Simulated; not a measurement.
**SiO₂ (triplet): PBE, BLYP, r2SCAN, PBE0, B3LYP over vertical spin and charge gaps and displaced geometries, cc-pVDZ**

Aim: run SiO₂ (triplet) with these functionals over vertical spin and charge gaps and displaced geometries, and hold them against the top wave-function level at the same points.

The runs use an electronic-structure code, Gaussian basis; cc-pVDZ, all electrons in the functionals.

To be run: PBE, BLYP, r2SCAN, PBE0, B3LYP, at charge 0, triplet; charge 0, singlet; charge 0, quintet; charge 1, doublet; charge 1, quartet; displaced geometry v1; displaced geometry v2 (not every functional at every point).

22 further runs of the same task are left out: 12 that didn't finish, 10 set aside as unsound or not needed. Runs told in other sessions of the task aren't counted.

**1. The system**

The geometry is a PBE0/def2-TZVP stationary point (not a proven minimum).

3 atoms, charge 0, spin multiplicity 3.

Atoms are counted from 1 here; the program's logs count them from 0.

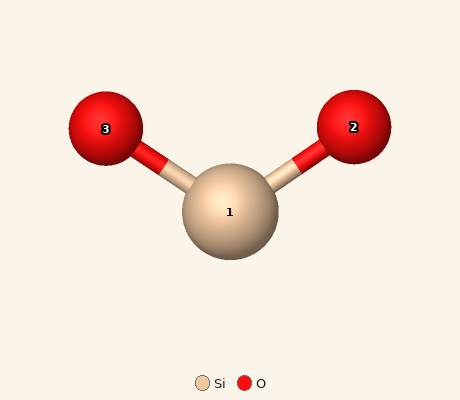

The geometry (silicon light orange, oxygen red); atoms are numbered from 1 in the order of the file.

No dispersion term is added. B3LYP takes the VWN-RPA correlation.

The geometry shown and the zero of energy belong to the point charge 0, triplet. The yardstick, UCCSD(T), and other wave-function levels (R restricted, U unrestricted, valence and pair active spaces) come from earlier runs.

**2. PBE, charge 0, triplet**

File in.yaml:

```yaml
crystal:
  periodic: [false, false, false]
  atoms:
    - {symbol: Si, position_ang: [0.000000, -0.471221, 0.000000]}
    - {symbol: O, position_ang: [0.000000, 0.413593, -1.306543]}
    - {symbol: O, position_ang: [0.000000, 0.413593, 1.306543]}
basis:
  gaussian: {orbitals: cc-pVDZ}
magnetization: {spin_polarized: true, initial_magnetization: 2}
hamiltonian: {xc: {name: PBE}}
output: {orbitals: {seedname: orbitals}}
```

Started as:

```
$ dft run in.yaml --threads 1 --pin off --events-out ev --progress --plain --max-ram 2393MiB
```

The program printed, cut to the lines that bear on the results:

```text
Functional definition: PBE
  name "PBE"
  cite "Perdew, Burke & Ernzerhof, Phys. Rev. Lett. 77, 3865 (1996) doi:10.1103/PhysRevLett.77.3865"
  parent pbe
[...]
508 factors; their error is unknown
[...]
mean field -11961.19275861 eV, -439.5657262914 hartree, gradient 1.6e-5 eV, S^2 2.005427; 4 other end points of the search recorded, 0 dependent functions left out
reference -11961.19278156 eV, -439.5657271348 hartree; 16, 14 occupied and 30, 32 virtual orbitals, 508 factors
Total energy: -11961.19278156 eV, -439.5657271348 hartree
```

It took 2.2 s on 1 thread of Arm Neoverse V2, shared host.

From the report: ⟨S²⟩ of the determinant 2.005 (pure triplet: 2.00).

**3. PBE, charge 0, singlet**

in.yaml, as its differences from that of step 2:

```diff
@@ -8,3 +8,3 @@
   gaussian: {orbitals: cc-pVDZ}
-magnetization: {spin_polarized: true, initial_magnetization: 2}
+magnetization: {spin_polarized: true, initial_magnetization: 0}
 hamiltonian: {xc: {name: PBE}}
```

Same command.

The program printed, cut to the lines that bear on the results:

```text
Functional definition: PBE
  name "PBE"
  cite "Perdew, Burke & Ernzerhof, Phys. Rev. Lett. 77, 3865 (1996) doi:10.1103/PhysRevLett.77.3865"
  parent pbe
[...]
508 factors; their error is unknown
[...]
mean field -11961.47261549 eV, -439.5760108420 hartree, gradient 1.3e-5 eV, S^2 0.416653; 17 other end points of the search recorded, 0 dependent functions left out
reference -11961.47263896 eV, -439.5760117046 hartree; 15, 15 occupied and 31, 31 virtual orbitals, 508 factors
Total energy: -11961.47263896 eV, -439.5760117046 hartree
```

Run time: 6.5 s. Hardware: 1 thread of Arm Neoverse V2, shared host.

From the report: ⟨S²⟩ of the determinant 0.417 (pure singlet: 0.00).

From charge 0, triplet: -6.5 kcal/mol.

**4. PBE, charge 0, quintet**

in.yaml, as its differences from that of step 3:

```diff
@@ -8,3 +8,3 @@
   gaussian: {orbitals: cc-pVDZ}
-magnetization: {spin_polarized: true, initial_magnetization: 0}
+magnetization: {spin_polarized: true, initial_magnetization: 4}
 hamiltonian: {xc: {name: PBE}}
```

Launched as before.

The program printed, cut to the lines that bear on the results:

```text
Functional definition: PBE
  name "PBE"
  cite "Perdew, Burke & Ernzerhof, Phys. Rev. Lett. 77, 3865 (1996) doi:10.1103/PhysRevLett.77.3865"
  parent pbe
[...]
508 factors; their error is unknown
[...]
mean field -11956.19428903 eV, -439.3820359224 hartree, gradient 3.8e-5 eV, S^2 6.007282; 11 other end points of the search recorded, 0 dependent functions left out
reference -11956.19431524 eV, -439.3820368855 hartree; 17, 13 occupied and 29, 33 virtual orbitals, 508 factors
Total energy: -11956.19431524 eV, -439.3820368855 hartree
```

It took 6 s on 1 thread of Arm Neoverse V2, shared host.

From the report: ⟨S²⟩ of the determinant 6.007 (pure quintet: 6.00).

From charge 0, triplet: +115.3 kcal/mol.

**5. PBE, charge 1, doublet**

in.yaml, as its differences from that of step 4:

```diff
@@ -8,3 +8,4 @@
   gaussian: {orbitals: cc-pVDZ}
-magnetization: {spin_polarized: true, initial_magnetization: 4}
+total_charge: 1
+magnetization: {spin_polarized: true, initial_magnetization: 1}
 hamiltonian: {xc: {name: PBE}}
```

The command is unchanged.

The program printed, cut to the lines that bear on the results:

```text
Functional definition: PBE
  name "PBE"
  cite "Perdew, Burke & Ernzerhof, Phys. Rev. Lett. 77, 3865 (1996) doi:10.1103/PhysRevLett.77.3865"
  parent pbe
[...]
508 factors; their error is unknown
[...]
mean field -11950.62370920 eV, -439.1773208895 hartree, gradient 2.7e-5 eV, S^2 0.810107; 15 other end points of the search recorded, 0 dependent functions left out
reference -11950.62373263 eV, -439.1773217506 hartree; 15, 14 occupied and 31, 32 virtual orbitals, 508 factors
Total energy: -11950.62373263 eV, -439.1773217506 hartree
```

Wall time 6.5 s (1 thread of Arm Neoverse V2, shared host).

From the report: ⟨S²⟩ of the determinant 0.810 (pure doublet: 0.75).

From charge 0, triplet: +243.7 kcal/mol.

**6. PBE, charge 1, quartet**

in.yaml, as its differences from that of step 5:

```diff
@@ -9,3 +9,3 @@
 total_charge: 1
-magnetization: {spin_polarized: true, initial_magnetization: 1}
+magnetization: {spin_polarized: true, initial_magnetization: 3}
 hamiltonian: {xc: {name: PBE}}
```

Launched as before.

The program printed, cut to the lines that bear on the results:

```text
Functional definition: PBE
  name "PBE"
  cite "Perdew, Burke & Ernzerhof, Phys. Rev. Lett. 77, 3865 (1996) doi:10.1103/PhysRevLett.77.3865"
  parent pbe
[...]
508 factors; their error is unknown
[...]
mean field -11949.49166597 eV, -439.1357190680 hartree, gradient 7.5e-6 eV, S^2 3.766818; 8 other end points of the search recorded, 0 dependent functions left out
reference -11949.49168866 eV, -439.1357199019 hartree; 16, 13 occupied and 30, 33 virtual orbitals, 508 factors
Total energy: -11949.49168866 eV, -439.1357199019 hartree
```

Run time: 3.9 s. Hardware: 1 thread of Arm Neoverse V2, shared host.

From the report: ⟨S²⟩ of the determinant 3.767 (pure quartet: 3.75).

From charge 0, triplet: +269.8 kcal/mol.

**7. PBE, displaced geometry v1**

File in.yaml:

```yaml
crystal:
  periodic: [false, false, false]
  atoms:
    - {symbol: Si, position_ang: [-0.012328, -0.478417, 0.017287]}
    - {symbol: O, position_ang: [-0.013161, 0.390254, -1.300409]}
    - {symbol: O, position_ang: [0.034803, 0.449564, 1.270064]}
basis:
  gaussian: {orbitals: cc-pVDZ}
magnetization: {spin_polarized: true, initial_magnetization: 2}
hamiltonian: {xc: {name: PBE}}
output: {orbitals: {seedname: orbitals}}
```

Launched as before.

The program printed, cut to the lines that bear on the results:

```text
Functional definition: PBE
  name "PBE"
  cite "Perdew, Burke & Ernzerhof, Phys. Rev. Lett. 77, 3865 (1996) doi:10.1103/PhysRevLett.77.3865"
  parent pbe
[...]
508 factors; their error is unknown
[...]
mean field -11961.14074810 eV, -439.5638149403 hartree, gradient 2.7e-5 eV, S^2 2.005275; 4 other end points of the search recorded, 0 dependent functions left out
reference -11961.14077105 eV, -439.5638157838 hartree; 16, 14 occupied and 30, 32 virtual orbitals, 508 factors
Total energy: -11961.14077105 eV, -439.5638157838 hartree
```

It took 2.2 s on 1 thread of Arm Neoverse V2, shared host.

From the report: ⟨S²⟩ of the determinant 2.005 (pure triplet: 2.00).

From charge 0, triplet: +1.2 kcal/mol.

**8. PBE, displaced geometry v2**

File in.yaml:

```yaml
crystal:
  periodic: [false, false, false]
  atoms:
    - {symbol: Si, position_ang: [0.067404, -0.467047, -0.003996]}
    - {symbol: O, position_ang: [-0.097471, 0.426141, -1.298945]}
    - {symbol: O, position_ang: [-0.020850, 0.393717, 1.305960]}
basis:
  gaussian: {orbitals: cc-pVDZ}
magnetization: {spin_polarized: true, initial_magnetization: 2}
hamiltonian: {xc: {name: PBE}}
output: {orbitals: {seedname: orbitals}}
```

Launched as before.

The program printed, cut to the lines that bear on the results:

```text
Functional definition: PBE
  name "PBE"
  cite "Perdew, Burke & Ernzerhof, Phys. Rev. Lett. 77, 3865 (1996) doi:10.1103/PhysRevLett.77.3865"
  parent pbe
[...]
508 factors; their error is unknown
[...]
mean field -11961.18131446 eV, -439.5653057266 hartree, gradient 1.9e-5 eV, S^2 2.005393; 4 other end points of the search recorded, 0 dependent functions left out
reference -11961.18133742 eV, -439.5653065702 hartree; 16, 14 occupied and 30, 32 virtual orbitals, 508 factors
Total energy: -11961.18133742 eV, -439.5653065702 hartree
```

It took 2 s on 1 thread of Arm Neoverse V2, shared host.

From the report: ⟨S²⟩ of the determinant 2.005 (pure triplet: 2.00).

From charge 0, triplet: +0.3 kcal/mol.

**9. BLYP, charge 0, triplet**

File in.yaml:

```yaml
crystal:
  periodic: [false, false, false]
  atoms:
    - {symbol: Si, position_ang: [0.000000, -0.471221, 0.000000]}
    - {symbol: O, position_ang: [0.000000, 0.413593, -1.306543]}
    - {symbol: O, position_ang: [0.000000, 0.413593, 1.306543]}
basis:
  gaussian: {orbitals: cc-pVDZ}
magnetization: {spin_polarized: true, initial_magnetization: 2}
hamiltonian: {xc: {name: BLYP}}
```

Same command.

The program printed, cut to the lines that bear on the results:

```text
Functional definition: BLYP
  name "BLYP"
  cite "Becke, Phys. Rev. A 38, 3098 (1988) doi:10.1103/PhysRevA.38.3098"
  cite "Lee, Yang & Parr, Phys. Rev. B 37, 785 (1988) doi:10.1103/PhysRevB.37.785"
[...]
508 factors; their error is unknown
[...]
mean field -11969.11256159 eV, -439.8567736826 hartree, gradient 2.4e-5 eV, S^2 2.005612; 4 other end points of the search recorded, 0 dependent functions left out
reference -11969.11277478 eV, -439.8567815172 hartree; 16, 14 occupied and 30, 32 virtual orbitals, 508 factors
Total energy: -11969.11277478 eV, -439.8567815172 hartree
```

It took 2 s on 1 thread of Arm Neoverse V2, shared host.

From the report: ⟨S²⟩ of the determinant 2.006 (pure triplet: 2.00).

**10. BLYP, displaced geometry v1**

File in.yaml:

```yaml
crystal:
  periodic: [false, false, false]
  atoms:
    - {symbol: Si, position_ang: [-0.012328, -0.478417, 0.017287]}
    - {symbol: O, position_ang: [-0.013161, 0.390254, -1.300409]}
    - {symbol: O, position_ang: [0.034803, 0.449564, 1.270064]}
basis:
  gaussian: {orbitals: cc-pVDZ}
magnetization: {spin_polarized: true, initial_magnetization: 2}
hamiltonian: {xc: {name: BLYP}}
```

Launched as before.

The program printed, cut to the lines that bear on the results:

```text
Functional definition: BLYP
  name "BLYP"
  cite "Becke, Phys. Rev. A 38, 3098 (1988) doi:10.1103/PhysRevA.38.3098"
  cite "Lee, Yang & Parr, Phys. Rev. B 37, 785 (1988) doi:10.1103/PhysRevB.37.785"
[...]
508 factors; their error is unknown
[...]
mean field -11969.05739617 eV, -439.8547463907 hartree, gradient 1.2e-5 eV, S^2 2.005451; 4 other end points of the search recorded, 0 dependent functions left out
reference -11969.05760947 eV, -439.8547542293 hartree; 16, 14 occupied and 30, 32 virtual orbitals, 508 factors
Total energy: -11969.05760947 eV, -439.8547542293 hartree
```

Wall time 2.1 s (1 thread of Arm Neoverse V2, shared host).

From the report: ⟨S²⟩ of the determinant 2.005 (pure triplet: 2.00).

From charge 0, triplet: +1.3 kcal/mol.

**11. r2SCAN, charge 0, triplet**

File in.yaml:

```yaml
crystal:
  periodic: [false, false, false]
  atoms:
    - {symbol: Si, position_ang: [0.000000, -0.471221, 0.000000]}
    - {symbol: O, position_ang: [0.000000, 0.413593, -1.306543]}
    - {symbol: O, position_ang: [0.000000, 0.413593, 1.306543]}
basis:
  gaussian: {orbitals: cc-pVDZ}
magnetization: {spin_polarized: true, initial_magnetization: 2}
hamiltonian: {xc: {name: r2SCAN}}
output: {forces: true}
```

The command is unchanged.

The program printed:

```text
Functional definition: r2SCAN
  name "r2SCAN"
  cite "Furness, Kaplan, Ning, Perdew & Sun, J. Phys. Chem. Lett. 11, 8208 (2020) doi:10.1021/acs.jpclett.0c02405"
  cite "Furness, Kaplan, Ning, Perdew & Sun, J. Phys. Chem. Lett. 11, 9248 (2020) doi:10.1021/acs.jpclett.0c03077"
  parent r2scan
  parameter k0 = 0.174
  parameter k1 = 0.065
  parameter a1 = 4.9479
  exchange = r2scan_x(k0 = k0, k1 = k1, a1 = a1)
  correlation = r2scan_c
508 factors; their error is unknown
mean field evaluation 1: about -11960.1191 eV, gradient 4.0e1 eV
mean field evaluation 2: about -11923.7465 eV, gradient 9.7e1 eV
mean field evaluation 4: about -11966.5976 eV, gradient 2.9e0 eV
mean field evaluation 8: about -11966.6462 eV, gradient 4.9e-2 eV
mean field evaluation 16: about -11966.6189 eV, gradient 4.4e-5 eV
mean field evaluation 32: about -11966.1133 eV, gradient 6.8e-1 eV
mean field -11966.61890118 eV, -439.7651333527 hartree, gradient 6.1e-6 eV, S^2 2.013620; 4 other end points of the search recorded, 0 dependent functions left out
the calculation of the forces begins
reference -11966.61890884 eV, -439.7651336344 hartree; 16, 14 occupied and 30, 32 virtual orbitals, 508 factors
Total energy: -11966.61890884 eV, -439.7651336344 hartree
Atom 0 at     0.000000    -0.471221     0.000000 Å, force    -0.000000    -1.859889     0.000000 eV/Å
Atom 1 at     0.000000     0.413593    -1.306543 Å, force     0.000000     0.929945    -1.421850 eV/Å
Atom 2 at     0.000000     0.413593     1.306543 Å, force     0.000000     0.929945     1.421850 eV/Å
Dipole moment:    -0.000000    -0.478157    -0.000000 e Å
```

It took 6 s on 1 thread of Arm Neoverse V2, shared host.

From the report: ⟨S²⟩ of the determinant 2.014 (pure triplet: 2.00).

**12. r2SCAN, charge 0, singlet**

in.yaml, as its differences from that of step 11:

```diff
@@ -8,3 +8,3 @@
   gaussian: {orbitals: cc-pVDZ}
-magnetization: {spin_polarized: true, initial_magnetization: 2}
+magnetization: {spin_polarized: true, initial_magnetization: 0}
 hamiltonian: {xc: {name: r2SCAN}}
```

Same command.

The program printed:

```text
Functional definition: r2SCAN
  name "r2SCAN"
  cite "Furness, Kaplan, Ning, Perdew & Sun, J. Phys. Chem. Lett. 11, 8208 (2020) doi:10.1021/acs.jpclett.0c02405"
  cite "Furness, Kaplan, Ning, Perdew & Sun, J. Phys. Chem. Lett. 11, 9248 (2020) doi:10.1021/acs.jpclett.0c03077"
  parent r2scan
  parameter k0 = 0.174
  parameter k1 = 0.065
  parameter a1 = 4.9479
  exchange = r2scan_x(k0 = k0, k1 = k1, a1 = a1)
  correlation = r2scan_c
508 factors; their error is unknown
mean field evaluation 1: about -11950.0728 eV, gradient 6.0e1 eV
mean field evaluation 2: about -11822.0166 eV, gradient 1.6e2 eV
mean field evaluation 4: about -11965.4998 eV, gradient 1.4e1 eV
mean field evaluation 8: about -11966.6496 eV, gradient 2.3e-1 eV
mean field evaluation 16: about -11966.6226 eV, gradient 3.3e-5 eV
mean field evaluation 32: about -11952.0804 eV, gradient 5.7e1 eV
mean field evaluation 64: about -11966.8017 eV, gradient 3.2e-2 eV
mean field evaluation 96: about -11963.3870 eV, gradient 1.2e-1 eV
mean field evaluation 128: about -11966.0192 eV, gradient 5.7e-1 eV
mean field evaluation 160: about -11966.7450 eV, gradient 1.4e0 eV
mean field -11966.77439398 eV, -439.7708476076 hartree, gradient 2.2e-5 eV, S^2 0.568690; 19 other end points of the search recorded, 0 dependent functions left out
the calculation of the forces begins
reference -11966.77440191 eV, -439.7708478990 hartree; 15, 15 occupied and 31, 31 virtual orbitals, 508 factors
Total energy: -11966.77440191 eV, -439.7708478990 hartree
Atom 0 at     0.000000    -0.471221     0.000000 Å, force    -0.000000     1.641480     0.000003 eV/Å
Atom 1 at     0.000000     0.413593    -1.306543 Å, force    -0.000000    -0.820739    -1.718736 eV/Å
Atom 2 at     0.000000     0.413593     1.306543 Å, force     0.000000    -0.820741     1.718733 eV/Å
Dipole moment:    -0.000000    -0.597751    -0.000000 e Å
```

Run time: 22 s. Hardware: 1 thread of Arm Neoverse V2, shared host.

From the report: ⟨S²⟩ of the determinant 0.569 (pure singlet: 0.00). The determinant of r2SCAN (⟨S²⟩ 0.57) is far from a pure spin state, so its energy mixes those of several spin states; that is harmless only where they are near-degenerate.

From charge 0, triplet: -3.6 kcal/mol.

**13. r2SCAN, charge 0, quintet**

in.yaml, as its differences from that of step 12:

```diff
@@ -8,3 +8,3 @@
   gaussian: {orbitals: cc-pVDZ}
-magnetization: {spin_polarized: true, initial_magnetization: 0}
+magnetization: {spin_polarized: true, initial_magnetization: 4}
 hamiltonian: {xc: {name: r2SCAN}}
```

Launched as before.

The program printed:

```text
Functional definition: r2SCAN
  name "r2SCAN"
  cite "Furness, Kaplan, Ning, Perdew & Sun, J. Phys. Chem. Lett. 11, 8208 (2020) doi:10.1021/acs.jpclett.0c02405"
  cite "Furness, Kaplan, Ning, Perdew & Sun, J. Phys. Chem. Lett. 11, 9248 (2020) doi:10.1021/acs.jpclett.0c03077"
  parent r2scan
  parameter k0 = 0.174
  parameter k1 = 0.065
  parameter a1 = 4.9479
  exchange = r2scan_x(k0 = k0, k1 = k1, a1 = a1)
  correlation = r2scan_c
508 factors; their error is unknown
mean field evaluation 1: about -11959.9681 eV, gradient 2.1e1 eV
mean field evaluation 2: about -11957.0003 eV, gradient 3.4e1 eV
mean field evaluation 4: about -11961.6839 eV, gradient 5.2e-1 eV
mean field evaluation 8: about -11961.6880 eV, gradient 1.5e-1 eV
mean field evaluation 16: about -11961.6606 eV, gradient 6.0e-5 eV
mean field evaluation 32: about -11961.7500 eV, gradient 3.0e-3 eV
mean field evaluation 64: about -11961.7488 eV, gradient 7.8e-2 eV
mean field evaluation 96: about -11960.5121 eV, gradient 6.2e-5 eV
mean field evaluation 128: about -11961.7496 eV, gradient 8.7e-3 eV
mean field evaluation 160: about -11961.7493 eV, gradient 3.7e-2 eV
mean field -11961.74999162 eV, -439.5862042267 hartree, gradient 1.5e-6 eV, S^2 6.013327; 14 other end points of the search recorded, 0 dependent functions left out
the calculation of the forces begins
reference -11961.75000029 eV, -439.5862045452 hartree; 17, 13 occupied and 29, 33 virtual orbitals, 508 factors
Total energy: -11961.75000029 eV, -439.5862045452 hartree
Atom 0 at     0.000000    -0.471221     0.000000 Å, force    -0.000000    -7.634183     0.000000 eV/Å
Atom 1 at     0.000000     0.413593    -1.306543 Å, force    -0.000000     3.817091    -4.542283 eV/Å
Atom 2 at     0.000000     0.413593     1.306543 Å, force     0.000000     3.817091     4.542283 eV/Å
Dipole moment:    -0.000000    -0.152014     0.000000 e Å
```

Run time: 44 s. Hardware: 1 thread of Arm Neoverse V2, shared host.

From the report: ⟨S²⟩ of the determinant 6.013 (pure quintet: 6.00).

From charge 0, triplet: +112.3 kcal/mol.

**14. r2SCAN, charge 1, doublet**

in.yaml, as its differences from that of step 13:

```diff
@@ -8,4 +8,4 @@
   gaussian: {orbitals: cc-pVDZ}
-magnetization: {spin_polarized: true, initial_magnetization: 4}
+total_charge: 1
+magnetization: {spin_polarized: true, initial_magnetization: 1}
 hamiltonian: {xc: {name: r2SCAN}}
-output: {forces: true}
```

Launched as before.

The program printed, cut to the lines that bear on the results:

```text
Functional definition: r2SCAN
  name "r2SCAN"
  cite "Furness, Kaplan, Ning, Perdew & Sun, J. Phys. Chem. Lett. 11, 8208 (2020) doi:10.1021/acs.jpclett.0c02405"
  cite "Furness, Kaplan, Ning, Perdew & Sun, J. Phys. Chem. Lett. 11, 9248 (2020) doi:10.1021/acs.jpclett.0c03077"
  parent r2scan
[...]
508 factors; their error is unknown
[...]
mean field -11955.83817104 eV, -439.3689488276 hartree, gradient 5.8e-6 eV, S^2 1.021773; 11 other end points of the search recorded, 0 dependent functions left out
reference -11955.83817880 eV, -439.3689491128 hartree; 15, 14 occupied and 31, 32 virtual orbitals, 508 factors
Total energy: -11955.83817880 eV, -439.3689491128 hartree
```

It took 16 s on 1 thread of Arm Neoverse V2, shared host.

From the report: ⟨S²⟩ of the determinant 1.022 (pure doublet: 0.75).

From charge 0, triplet: +248.6 kcal/mol.

**15. r2SCAN, charge 1, quartet**

in.yaml, as its differences from that of step 14:

```diff
@@ -9,3 +9,4 @@
 total_charge: 1
-magnetization: {spin_polarized: true, initial_magnetization: 1}
+magnetization: {spin_polarized: true, initial_magnetization: 3}
 hamiltonian: {xc: {name: r2SCAN}}
+output: {forces: true}
```

Launched as before.

The program printed:

```text
Functional definition: r2SCAN
  name "r2SCAN"
  cite "Furness, Kaplan, Ning, Perdew & Sun, J. Phys. Chem. Lett. 11, 8208 (2020) doi:10.1021/acs.jpclett.0c02405"
  cite "Furness, Kaplan, Ning, Perdew & Sun, J. Phys. Chem. Lett. 11, 9248 (2020) doi:10.1021/acs.jpclett.0c03077"
  parent r2scan
  parameter k0 = 0.174
  parameter k1 = 0.065
  parameter a1 = 4.9479
  exchange = r2scan_x(k0 = k0, k1 = k1, a1 = a1)
  correlation = r2scan_c
508 factors; their error is unknown
mean field evaluation 1: about -11944.3429 eV, gradient 5.0e1 eV
mean field evaluation 2: about -11902.2430 eV, gradient 1.1e2 eV
mean field evaluation 4: about -11954.7423 eV, gradient 2.6e0 eV
mean field evaluation 8: about -11954.7827 eV, gradient 3.2e-2 eV
mean field evaluation 16: about -11954.7874 eV, gradient 7.0e-1 eV
mean field evaluation 32: about -11954.8146 eV, gradient 1.4e-5 eV
mean field evaluation 64: about -11954.4244 eV, gradient 1.8e-4 eV
mean field evaluation 96: about -11954.8058 eV, gradient 1.3e-1 eV
mean field -11954.81464095 eV, -439.3313347905 hartree, gradient 1.4e-6 eV, S^2 3.775557; 11 other end points of the search recorded, 0 dependent functions left out
the calculation of the forces begins
reference -11954.81464845 eV, -439.3313350663 hartree; 16, 13 occupied and 30, 33 virtual orbitals, 508 factors
Total energy: -11954.81464845 eV, -439.3313350663 hartree
Atom 0 at     0.000000    -0.471221     0.000000 Å, force    -0.000000    -5.204771     0.000000 eV/Å
Atom 1 at     0.000000     0.413593    -1.306543 Å, force    -0.000000     2.602385    -2.941864 eV/Å
Atom 2 at     0.000000     0.413593     1.306543 Å, force     0.000000     2.602385     2.941864 eV/Å
Dipole moment:     0.000000    -0.520652    -0.000000 e Å
```

Wall time 18 s (1 thread of Arm Neoverse V2, shared host).

From the report: ⟨S²⟩ of the determinant 3.776 (pure quartet: 3.75).

From charge 0, triplet: +272.2 kcal/mol.

(Continued in part 2 of 3.)
